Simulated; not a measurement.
**C₂H₅GeN: Born-Oppenheimer dynamics**

Aim: follow C₂H₅GeN for 20 steps with a Nosé-Hoover thermostat (700 K) and see how far bonds stretch and how energy moves between motion and potential.

Program: an electronic-structure code, Gaussian basis. Level of theory: BLYP/6-31G* with D3(BJ) with three-body dispersion. These are calculated values, not measurements.

## (1) The relaxed structure

The structure was relaxed beforehand with PBE0-D4 in a triple-zeta def2 set.

9 atoms, charge 0, spin multiplicity 1.

Atoms are counted from 1 here; the program's logs count them from 0.

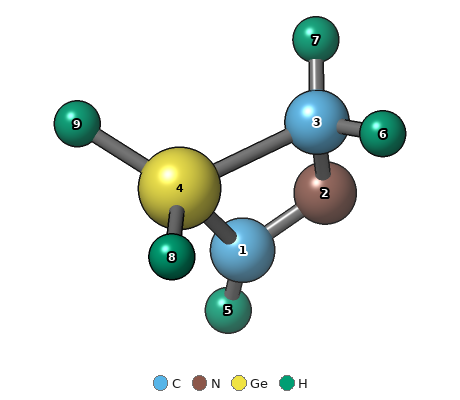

The structure; carbon blue, nitrogen brown, germanium yellow, hydrogen teal; atoms are numbered from 1 in the order of the file.

## (2) Dynamics

File in.yaml:

```yaml
crystal:
  periodic: [false, false, false]
  atoms:
    - {symbol: C, position_ang: [-0.696023, 0.390731, -1.074738]}
    - {symbol: N, position_ang: [0.548649, 0.663596, -1.131620]}
    - {symbol: C, position_ang: [1.132516, 0.153780, 0.121598]}
    - {symbol: Ge, position_ang: [-0.671044, -0.482905, 0.688885]}
    - {symbol: H, position_ang: [-1.375523, 0.659940, -1.883637]}
    - {symbol: H, position_ang: [1.893604, -0.603636, -0.074833]}
    - {symbol: H, position_ang: [1.586980, 0.957932, 0.703246]}
    - {symbol: H, position_ang: [-0.948287, -1.997681, 0.766638]}
    - {symbol: H, position_ang: [-1.382271, 0.211944, 1.867359]}
basis:
  gaussian: {orbitals: "6-31G*"}
hamiltonian: {xc: {name: BLYP}, dispersion: d3bjatm}
md: {timestep: 1 fs, n_steps: 20, ensemble: nvt_nose_hoover, temperature: 700, initial_velocities: maxwell_boltzmann, seed: 896}
```

The run is started by

```
$ dft run in.yaml --threads 2 --pin off --events-out ev --progress --plain --max-ram 4352MiB
```

Output:

```text
Functional definition: BLYP
  name "BLYP"
  cite "Becke, Phys. Rev. A 38, 3098 (1988) doi:10.1103/PhysRevA.38.3098"
  cite "Lee, Yang & Parr, Phys. Rev. B 37, 785 (1988) doi:10.1103/PhysRevB.37.785"
  parameter beta = 0.0042
  parameter a = 0.04918
  parameter b = 0.132
  parameter c = 0.2533
  parameter d = 0.349
  exchange = b88_x(beta = beta)
  correlation = lyp_c(a = a, b = b, c = c, d = d)
1089 factors; their error is unknown
mean field evaluation 1: about -60145.2659 eV, gradient 6.1e1 eV
mean field evaluation 2: about -60087.7810 eV, gradient 1.5e2 eV
mean field evaluation 4: about -60152.9087 eV, gradient 2.3e1 eV
mean field evaluation 8: about -60154.0663 eV, gradient 8.7e-2 eV
mean field evaluation 16: about -60154.0075 eV, gradient 1.3e-4 eV
mean field -60154.00754441 eV, -2210.6190034062 hartree, gradient 4.2e-5 eV, S^2 0.000000; 0 other end points of the search recorded, 0 dependent functions left out
the calculation of the forces begins
reference -60154.00784833 eV, -2210.6190145752 hartree; 28, 28 occupied and 62, 62 virtual orbitals, 1089 factors
md step     0: t =     0.00 fs  T =   700.0 K  F+E_penalty+E_count = -60154.40336594 eV  E_kin = 0.633374 eV  conserved = -60153.76999195 eV  (29 SCF iters)
these checks for a lower state are left out or cut short: starts, cluster_reference, orbital_swaps, neighbouring_geometries, increment
1089 factors; their error is unknown
mean field -60153.91107699 eV, -2210.6154582941 hartree, gradient 1.6e-5 eV, S^2 0.000000; 0 other end points of the search recorded, 0 dependent functions left out
the calculation of the forces begins
reference -60153.91138098 eV, -2210.6154694654 hartree; 28, 28 occupied and 62, 62 virtual orbitals, 1089 factors
md step     1: t =     1.00 fs  T =   600.4 K  F+E_penalty+E_count = -60154.30690712 eV  E_kin = 0.543266 eV  conserved = -60153.76364273 eV  (32 SCF iters, 3 dispersion substeps)
these checks for a lower state are left out or cut short: starts, cluster_reference, orbital_swaps, neighbouring_geometries, increment
1089 factors; their error is unknown
mean field evaluation 32: about -60153.7614 eV, gradient 1.5e-5 eV
mean field -60153.76143751 eV, -2210.6099591446 hartree, gradient 1.5e-5 eV, S^2 0.000000; 0 other end points of the search recorded, 0 dependent functions left out
the calculation of the forces begins
reference -60153.76174200 eV, -2210.6099703345 hartree; 28, 28 occupied and 62, 62 virtual orbitals, 1089 factors
md step     2: t =     2.00 fs  T =   450.4 K  F+E_penalty+E_count = -60154.15689199 eV  E_kin = 0.407518 eV  conserved = -60153.74939103 eV  (32 SCF iters, 3 dispersion substeps)
these checks for a lower state are left out or cut short: starts, cluster_reference, orbital_swaps, neighbouring_geometries, increment
1089 factors; their error is unknown
mean field -60153.75083701 eV, -2210.6095695832 hartree, gradient 1.5e-5 eV, S^2 0.000000; 0 other end points of the search recorded, 0 dependent functions left out
the calculation of the forces begins
reference -60153.75114208 eV, -2210.6095807945 hartree; 28, 28 occupied and 62, 62 virtual orbitals, 1089 factors
md step     3: t =     3.00 fs  T =   432.7 K  F+E_penalty+E_count = -60154.14543080 eV  E_kin = 0.391516 eV  conserved = -60153.75397229 eV  (32 SCF iters, 3 dispersion substeps)
these checks for a lower state are left out or cut short: starts, cluster_reference, orbital_swaps, neighbouring_geometries, increment
1089 factors; their error is unknown
mean field -60153.82635782 eV, -2210.6123449219 hartree, gradient 1.5e-5 eV, S^2 0.000000; 0 other end points of the search recorded, 0 dependent functions left out
the calculation of the forces begins
reference -60153.82666356 eV, -2210.6123561575 hartree; 28, 28 occupied and 62, 62 virtual orbitals, 1089 factors
md step     4: t =     4.00 fs  T =   504.0 K  F+E_penalty+E_count = -60154.21977579 eV  E_kin = 0.456069 eV  conserved = -60153.76383826 eV  (32 SCF iters, 3 dispersion substeps)
these checks for a lower state are left out or cut short: starts, cluster_reference, orbital_swaps, neighbouring_geometries, increment
1089 factors; their error is unknown
mean field -60153.84053369 eV, -2210.6128658754 hartree, gradient 1.5e-5 eV, S^2 0.000000; 0 other end points of the search recorded, 0 dependent functions left out
the calculation of the forces begins
reference -60153.84084018 eV, -2210.6128771390 hartree; 28, 28 occupied and 62, 62 virtual orbitals, 1089 factors
md step     5: t =     5.00 fs  T =   518.8 K  F+E_penalty+E_count = -60154.23283330 eV  E_kin = 0.469387 eV  conserved = -60153.76368493 eV  (32 SCF iters, 3 dispersion substeps)
these checks for a lower state are left out or cut short: starts, cluster_reference, orbital_swaps, neighbouring_geometries, increment
1089 factors; their error is unknown
mean field -60153.77437322 eV, -2210.6104345232 hartree, gradient 1.6e-5 eV, S^2 0.000000; 0 other end points of the search recorded, 0 dependent functions left out
the calculation of the forces begins
reference -60153.77468027 eV, -2210.6104458071 hartree; 28, 28 occupied and 62, 62 virtual orbitals, 1089 factors
md step     6: t =     6.00 fs  T =   448.6 K  F+E_penalty+E_count = -60154.16592158 eV  E_kin = 0.405872 eV  conserved = -60153.76041351 eV  (32 SCF iters, 3 dispersion substeps)
these checks for a lower state are left out or cut short: starts, cluster_reference, orbital_swaps, neighbouring_geometries, increment
1089 factors; their error is unknown
mean field evaluation 64: about -60153.6734 eV, gradient 2.0e-4 eV
mean field -60153.67339813 eV, -2210.6067237570 hartree, gradient 1.6e-5 eV, S^2 0.000000; 0 other end points of the search recorded, 0 dependent functions left out
the calculation of the forces begins
reference -60153.67370542 eV, -2210.6067350496 hartree; 28, 28 occupied and 62, 62 virtual orbitals, 1089 factors
md step     7: t =     7.00 fs  T =   340.8 K  F+E_penalty+E_count = -60154.06456609 eV  E_kin = 0.308329 eV  conserved = -60153.75672768 eV  (32 SCF iters, 3 dispersion substeps)
these checks for a lower state are left out or cut short: starts, cluster_reference, orbital_swaps, neighbouring_geometries, increment
1089 factors; their error is unknown
mean field -60153.59882556 eV, -2210.6039832657 hartree, gradient 1.7e-5 eV, S^2 0.000000; 0 other end points of the search recorded, 0 dependent functions left out
the calculation of the forces begins
reference -60153.59913275 eV, -2210.6039945547 hartree; 28, 28 occupied and 62, 62 virtual orbitals, 1089 factors
md step     8: t =     8.00 fs  T =   263.0 K  F+E_penalty+E_count = -60153.98978647 eV  E_kin = 0.237996 eV  conserved = -60153.75240716 eV  (32 SCF iters, 3 dispersion substeps)
these checks for a lower state are left out or cut short: starts, cluster_reference, orbital_swaps, neighbouring_geometries, increment
1089 factors; their error is unknown
mean field -60153.61469476 eV, -2210.6045664478 hartree, gradient 1.7e-5 eV, S^2 0.000000; 0 other end points of the search recorded, 0 dependent functions left out
the calculation of the forces begins
reference -60153.61500154 eV, -2210.6045777218 hartree; 28, 28 occupied and 62, 62 virtual orbitals, 1089 factors
md step     9: t =     9.00 fs  T =   280.4 K  F+E_penalty+E_count = -60154.00551881 eV  E_kin = 0.253712 eV  conserved = -60153.75256693 eV  (32 SCF iters, 3 dispersion substeps)
these checks for a lower state are left out or cut short: starts, cluster_reference, orbital_swaps, neighbouring_geometries, increment
1089 factors; their error is unknown
mean field -60153.71381179 eV, -2210.6082089315 hartree, gradient 1.8e-5 eV, S^2 0.000000; 0 other end points of the search recorded, 0 dependent functions left out
the calculation of the forces begins
reference -60153.71411806 eV, -2210.6082201868 hartree; 28, 28 occupied and 62, 62 virtual orbitals, 1089 factors
md step    10: t =    10.00 fs  T =   381.2 K  F+E_penalty+E_count = -60154.10464316 eV  E_kin = 0.344949 eV  conserved = -60153.76066492 eV  (32 SCF iters, 3 dispersion substeps)
these checks for a lower state are left out or cut short: starts, cluster_reference, orbital_swaps, neighbouring_geometries, increment
1089 factors; their error is unknown
mean field -60153.77903351 eV, -2210.6106057857 hartree, gradient 1.8e-5 eV, S^2 0.000000; 0 other end points of the search recorded, 0 dependent functions left out
the calculation of the forces begins
reference -60153.77933959 eV, -2210.6106170337 hartree; 28, 28 occupied and 62, 62 virtual orbitals, 1089 factors
md step    11: t =    11.00 fs  T =   445.3 K  F+E_penalty+E_count = -60154.17007099 eV  E_kin = 0.402954 eV  conserved = -60153.76838555 eV  (32 SCF iters, 3 dispersion substeps)
these checks for a lower state are left out or cut short: starts, cluster_reference, orbital_swaps, neighbouring_geometries, increment
1089 factors; their error is unknown
mean field evaluation 96: about -60153.7492 eV, gradient 2.6e0 eV
mean field -60153.71026875 eV, -2210.6080787273 hartree, gradient 1.9e-5 eV, S^2 0.000000; 0 other end points of the search recorded, 0 dependent functions left out
the calculation of the forces begins
reference -60153.71057512 eV, -2210.6080899864 hartree; 28, 28 occupied and 62, 62 virtual orbitals, 1089 factors
md step    12: t =    12.00 fs  T =   376.2 K  F+E_penalty+E_count = -60154.10159702 eV  E_kin = 0.340417 eV  conserved = -60153.76277270 eV  (32 SCF iters, 3 dispersion substeps)
these checks for a lower state are left out or cut short: starts, cluster_reference, orbital_swaps, neighbouring_geometries, increment
1089 factors; their error is unknown
mean field -60153.60015481 eV, -2210.6040321148 hartree, gradient 1.9e-5 eV, S^2 0.000000; 0 other end points of the search recorded, 0 dependent functions left out
the calculation of the forces begins
reference -60153.60046181 eV, -2210.6040433966 hartree; 28, 28 occupied and 62, 62 virtual orbitals, 1089 factors
md step    13: t =    13.00 fs  T =   269.3 K  F+E_penalty+E_count = -60153.99165592 eV  E_kin = 0.243706 eV  conserved = -60153.74982421 eV  (32 SCF iters, 3 dispersion substeps)
these checks for a lower state are left out or cut short: starts, cluster_reference, orbital_swaps, neighbouring_geometries, increment
1089 factors; their error is unknown
mean field -60153.62216501 eV, -2210.6048409746 hartree, gradient 2.0e-5 eV, S^2 0.000000; 0 other end points of the search recorded, 0 dependent functions left out
the calculation of the forces begins
reference -60153.62247271 eV, -2210.6048522823 hartree; 28, 28 occupied and 62, 62 virtual orbitals, 1089 factors
md step    14: t =    14.00 fs  T =   288.4 K  F+E_penalty+E_count = -60154.01360086 eV  E_kin = 0.260961 eV  conserved = -60153.75478894 eV  (32 SCF iters, 3 dispersion substeps)
these checks for a lower state are left out or cut short: starts, cluster_reference, orbital_swaps, neighbouring_geometries, increment
1089 factors; their error is unknown
mean field -60153.71641190 eV, -2210.6083044838 hartree, gradient 2.0e-5 eV, S^2 0.000000; 0 other end points of the search recorded, 0 dependent functions left out
the calculation of the forces begins
reference -60153.71672030 eV, -2210.6083158174 hartree; 28, 28 occupied and 62, 62 virtual orbitals, 1089 factors
md step    15: t =    15.00 fs  T =   382.3 K  F+E_penalty+E_count = -60154.10764854 eV  E_kin = 0.345943 eV  conserved = -60153.76422093 eV  (32 SCF iters, 3 dispersion substeps)
these checks for a lower state are left out or cut short: starts, cluster_reference, orbital_swaps, neighbouring_geometries, increment
1089 factors; their error is unknown
mean field evaluation 128: about -60153.7415 eV, gradient 4.0e-3 eV
mean field -60153.74148221 eV, -2210.6092258007 hartree, gradient 2.0e-5 eV, S^2 0.000000; 0 other end points of the search recorded, 0 dependent functions left out
the calculation of the forces begins
reference -60153.74179140 eV, -2210.6092371632 hartree; 28, 28 occupied and 62, 62 virtual orbitals, 1089 factors
md step    16: t =    16.00 fs  T =   411.1 K  F+E_penalty+E_count = -60154.13266060 eV  E_kin = 0.371975 eV  conserved = -60153.76366753 eV  (32 SCF iters, 3 dispersion substeps)
these checks for a lower state are left out or cut short: starts, cluster_reference, orbital_swaps, neighbouring_geometries, increment
1089 factors; their error is unknown
mean field -60153.68524916 eV, -2210.6071592742 hartree, gradient 2.0e-5 eV, S^2 0.000000; 0 other end points of the search recorded, 0 dependent functions left out
the calculation of the forces begins
reference -60153.68555905 eV, -2210.6071706627 hartree; 28, 28 occupied and 62, 62 virtual orbitals, 1089 factors
md step    17: t =    17.00 fs  T =   353.6 K  F+E_penalty+E_count = -60154.07671562 eV  E_kin = 0.319982 eV  conserved = -60153.76019501 eV  (32 SCF iters, 3 dispersion substeps)
these checks for a lower state are left out or cut short: starts, cluster_reference, orbital_swaps, neighbouring_geometries, increment
1089 factors; their error is unknown
mean field -60153.59696372 eV, -2210.6039148444 hartree, gradient 2.0e-5 eV, S^2 0.000000; 0 other end points of the search recorded, 0 dependent functions left out
the calculation of the forces begins
reference -60153.59727404 eV, -2210.6039262481 hartree; 28, 28 occupied and 62, 62 virtual orbitals, 1089 factors
1089 factors; their error is unknown
mean field evaluation 160: about -60153.6573 eV, gradient 1.1e-1 eV
mean field -60153.59696372 eV, -2210.6039148444 hartree, gradient 2.0e-5 eV, S^2 0.000000; 1 other end points of the search recorded, 0 dependent functions left out
the calculation of the forces begins
reference -60153.59727404 eV, -2210.6039262481 hartree; 28, 28 occupied and 62, 62 virtual orbitals, 1089 factors
md step    18: t =    18.00 fs  T =   261.2 K  F+E_penalty+E_count = -60153.98899039 eV  E_kin = 0.236322 eV  conserved = -60153.75654229 eV  (52 SCF iters, 3 dispersion substeps)
these checks for a lower state are left out or cut short: starts, cluster_reference, orbital_swaps, neighbouring_geometries, increment
1089 factors; their error is unknown
mean field -60153.53863583 eV, -2210.6017713339 hartree, gradient 2.0e-5 eV, S^2 0.000000; 0 other end points of the search recorded, 0 dependent functions left out
the calculation of the forces begins
reference -60153.53894614 eV, -2210.6017827376 hartree; 28, 28 occupied and 62, 62 virtual orbitals, 1089 factors
md step    19: t =    19.00 fs  T =   202.6 K  F+E_penalty+E_count = -60153.93120368 eV  E_kin = 0.183287 eV  conserved = -60153.75212925 eV  (33 SCF iters, 3 dispersion substeps)
these checks for a lower state are left out or cut short: starts, cluster_reference, orbital_swaps, neighbouring_geometries, increment
1089 factors; their error is unknown
mean field -60153.57681925 eV, -2210.6031745486 hartree, gradient 2.0e-5 eV, S^2 0.000000; 0 other end points of the search recorded, 0 dependent functions left out
the calculation of the forces begins
reference -60153.57712922 eV, -2210.6031859397 hartree; 28, 28 occupied and 62, 62 virtual orbitals, 1089 factors
1089 factors; their error is unknown
mean field evaluation 192: about -60153.5768 eV, gradient 2.0e-5 eV
mean field -60153.57681925 eV, -2210.6031745486 hartree, gradient 2.0e-5 eV, S^2 0.000000; 1 other end points of the search recorded, 0 dependent functions left out
the calculation of the forces begins
reference -60153.57712922 eV, -2210.6031859397 hartree; 28, 28 occupied and 62, 62 virtual orbitals, 1089 factors
md step    20: t =    20.00 fs  T =   245.6 K  F+E_penalty+E_count = -60153.96970027 eV  E_kin = 0.222218 eV  conserved = -60153.75205176 eV  (52 SCF iters, 3 dispersion substeps)
Total energy: -60153.97001024 eV, -2210.6176240510 hartree
Atom 0 at    -0.680099     0.380582    -1.191900 Å, force    -2.173768    -0.543574    -0.087244 eV/Å
Atom 1 at     0.529485     0.775969    -1.129524 Å, force     1.466365     0.230602     0.039555 eV/Å
Atom 2 at     1.163810     0.106571     0.123446 Å, force    -2.375189     1.197273    -0.933362 eV/Å
Atom 3 at    -0.672377    -0.489817     0.711368 Å, force    -0.337295     0.284809    -1.032954 eV/Å
Atom 4 at    -1.476024     0.630402    -2.047431 Å, force     1.797354    -0.303668     1.475984 eV/Å
Atom 5 at     1.653139    -0.758437    -0.207965 Å, force     1.096637    -1.549298    -0.608479 eV/Å
Atom 6 at     1.828249     0.714627     0.683699 Å, force     0.663466     1.002593     0.623029 eV/Å
Atom 7 at    -0.770828    -1.982362     1.041250 Å, force    -0.182184    -0.643890     0.063277 eV/Å
Atom 8 at    -1.660329     0.244263     1.634186 Å, force     0.044614     0.325154     0.460195 eV/Å
Dipole moment:    -0.053440    -0.178317     0.218544 e Å
```

Run time: 14 s. Hardware: 2 threads of AMD EPYC 9B45, shared host.

## (3) The trajectory

Step by step, with energies from the first frame:

```csv
time (fs),T (K),potential (meV),conserved (meV),C1–H5 (Å)
0.0,700,0.0,0.00,1.090
1.0,600,96.5,6.35,1.036
2.0,450,246.5,20.60,1.008
3.0,433,257.9,16.02,1.021
4.0,504,183.6,6.15,1.069
5.0,519,170.5,6.31,1.128
6.0,449,237.4,9.58,1.178
7.0,341,338.8,13.26,1.209
8.0,263,413.6,17.59,1.214
9.0,280,397.8,17.42,1.192
10.0,381,298.7,9.33,1.148
11.0,445,233.3,1.61,1.090
12.0,376,301.8,7.22,1.037
13.0,269,411.7,20.17,1.011
14.0,288,389.8,15.20,1.024
15.0,382,295.7,5.77,1.071
16.0,411,270.7,6.32,1.130
17.0,354,326.6,9.80,1.181
18.0,261,414.4,13.45,1.212
19.0,203,472.2,17.86,1.217
20.0,246,433.7,17.94,1.195
```

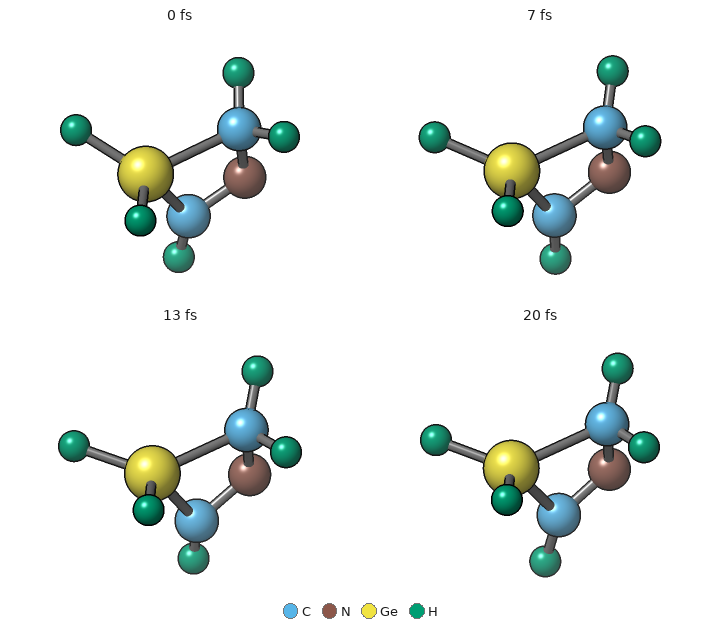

Four frames; sticks are those of the first frame.

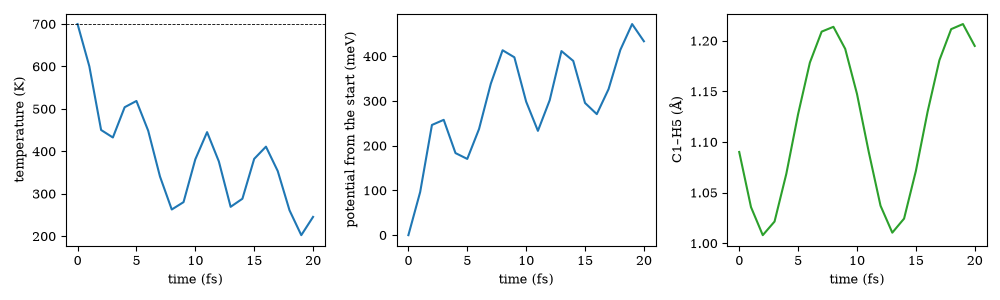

Temperature (the set value dashed), potential energy and the bond that swings most.

Positions (Å) and forces (eV/Å) at 20.0 fs:

```xyz
9

C    -0.680    0.381   -1.192   -2.174   -0.544   -0.087
N     0.529    0.776   -1.130    1.466    0.231    0.040
C     1.164    0.107    0.123   -2.375    1.197   -0.933
Ge   -0.672   -0.490    0.711   -0.337    0.285   -1.033
H    -1.476    0.630   -2.047    1.797   -0.304    1.476
H     1.653   -0.758   -0.208    1.097   -1.549   -0.608
H     1.828    0.715    0.684    0.663    1.003    0.623
H    -0.771   -1.982    1.041   -0.182   -0.644    0.063
H    -1.660    0.244    1.634    0.045    0.325    0.460
```

## (4) Outcome

| quantity | value |
| --- | --- |
| length | 20 steps of 1.0 fs |
| temperature, first and last frame | 700, 246 K |
| temperature, second half | mean 329 K, from 203 to 445 K |
| swing of the potential | 472 meV |
| largest change of the conserved energy | 20.60 meV |
| range of C1–H5 | 1.008 to 1.217 Å |

**Reading.** From 700 K at the start the temperature swings between 203 and 700 K: with 9 atoms it has no steady value yet; starting near a minimum, about half of the kinetic energy flows into the potential. The conserved energy moves by 20.60 meV, 4.4 % of the potential's swing. C1–H5 swings most, by 0.21 Å; no bond breaks. A run of 20 fs gives no averages.
